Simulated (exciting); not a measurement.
**SbPb: 7 runs along one coordinate**

System: SbPb (Cmmm, 2 atoms in the cell).
Method: Kohn-Sham DFT of a periodic cell, PBEsol, all-electron LAPW+lo, shipped species files, no spin polarisation (exciting sodium).

The 7 runs differ only in the geometry, by an even scaling of the cell at fixed fractional positions. The structure derives from a Materials Project entry.

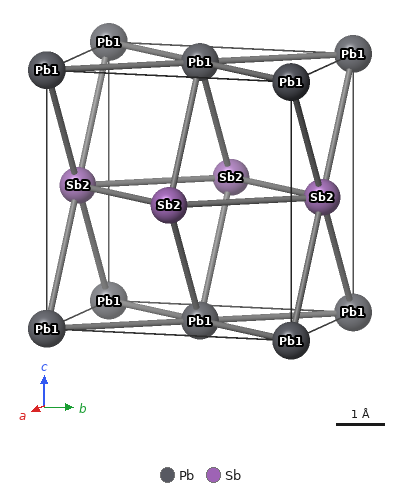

Figure 1. The structure of run 4 (ball-and-stick view of the cell 2 times as large as that of the calculation, set on its symmetry axes, seen slightly off an axis; atoms are numbered from 1 in the order of the input). An atom can appear more than once, as a periodic image.

### Input of run 4
```
<input>
  <title>SbPb</title>
  <structure speciespath="./" tshift="false">
    <crystal scale="1">
      <basevect>3.922733173747 -5.065087733892 0.000000000000</basevect>
      <basevect>3.922733173747 5.065087733892 0.000000000000</basevect>
      <basevect>0.000000000000 0.000000000000 10.305574177494</basevect>
    </crystal>
    <species speciesfile="Pb.xml" rmt="2.3">
      <atom coord="0.000000000000 0.000000000000 0.000000000000"/>
    </species>
    <species speciesfile="Sb.xml" rmt="2.3">
      <atom coord="0.500000000000 0.500000000000 0.500000000000"/>
    </species>
  </structure>
  <groundstate do="fromscratch" ngridk="8 8 5" rgkmax="9" gmaxvr="14" lmaxapw="10" lmaxmat="10" lmaxvr="8" xctype="GGA_PBE_SOL" stype="Fermi Dirac" swidth="0.00183747" nempty="10" ValenceRelativity="iora*" epsengy="1e-05" epspot="1e-05" maxscl="60" tforce="true" outputlevel="normal"/>
  <properties>
    <chargedensityplot>
      <plot3d>
        <box grid="17 17 28">
          <origin coord="0 0 0"/>
          <point coord="1 0 0"/>
          <point coord="0 1 0"/>
          <point coord="0 0 1"/>
        </box>
      </plot3d>
    </chargedensityplot>
    <elfplot>
      <plot3d>
        <box grid="17 17 28">
          <origin coord="0 0 0"/>
          <point coord="1 0 0"/>
          <point coord="0 1 0"/>
          <point coord="0 0 1"/>
        </box>
      </plot3d>
    </elfplot>
    <exccplot>
      <plot3d>
        <box grid="17 17 28">
          <origin coord="0 0 0"/>
          <point coord="1 0 0"/>
          <point coord="0 1 0"/>
          <point coord="0 0 1"/>
        </box>
      </plot3d>
    </exccplot>
  </properties>
</input>
```

Command:
```bash
OMP_NUM_THREADS=1 exciting_smp
```

Run 3 has the same physical settings and fractional positions; its lattice vectors (Å) are:
```
   2.061889   -2.662340    0.000000
   2.061889    2.662340    0.000000
   0.000000    0.000000    5.416873
```

### Results, with one run withheld

| run | volume per atom (Å³) | free energy per atom, from the lowest run given (meV) |
| --- | --- | --- |
| 1 | 28.522 | 0.00 |
| 2 | 29.129 | 4.12 |
| 3 | 29.736 | ? |
| 4 | 30.342 | 23.38 |
| 5 | 30.949 | 37.71 |
| 6 | 31.556 | 54.57 |
| 7 | 32.163 | 73.99 |

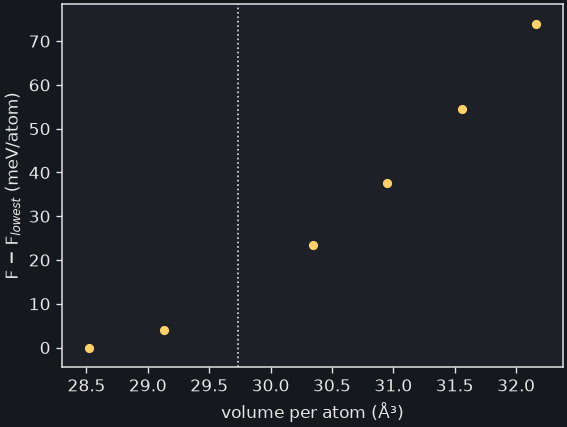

Figure 2. Free energy per atom of the runs given; the dotted line marks run 3.

Estimate the energy of run 3 from the others.

A cubic polynomial in V^(−2/3) (the Birch–Murnaghan form), fitted to the 6 runs given, misses them by at most 0.06 meV per atom. With x = V^(−2/3) − 0.10267 Å⁻², it reads F = 24.553 − 9606.7 x + 9.0964e+05 x² + 2.0085e+06 x³ (meV per atom). At run 3 it gives 12.08 meV per atom, and the run itself gives 12.18. The fit has no minimum inside this range.

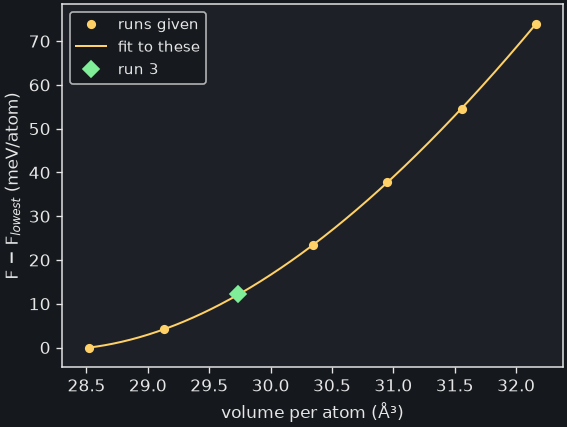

Figure 3. The fit and the withheld run.

### Some lines of the output (run 3)
```
[...]
 Fermi energy                               :         0.25889345
 DOS at Fermi energy (states/Ha/cell)       :        25.09820581
 Absolute change in total energy   (target) :  0.307294E-03  ( 0.100000E-04)
 Total energy                               :    -27403.88368338
 DOS at Fermi energy (states/Ha/cell)       :        25.09819243
 Absolute change in total energy   (target) :  0.293882E-04  ( 0.100000E-04)
 Total energy                               :    -27403.88368295
 DOS at Fermi energy (states/Ha/cell)       :        25.09819792
 Absolute change in total energy   (target) :  0.429402E-06  ( 0.100000E-04)
 Total energy                               :    -27403.88368431
 DOS at Fermi energy (states/Ha/cell)       :        25.09819700
 Absolute change in total energy   (target) :  0.135692E-05  ( 0.100000E-04)
 Total energy                               :    -27403.88368428
 DOS at Fermi energy (states/Ha/cell)       :        25.09819688
```

Notes: Spin–orbit coupling is left out, which matters for Pb.

Wall-clock times with 2 atoms in the input: PBEsol equation of state (6 runs), 3.6 to 4.6 min each; PBEsol single point, 4.8 min. They ran on one thread of Arm Neoverse V1. The times give a sense of scale, and aren't a controlled comparison. The hosts were shared with other jobs, which can slow a run.
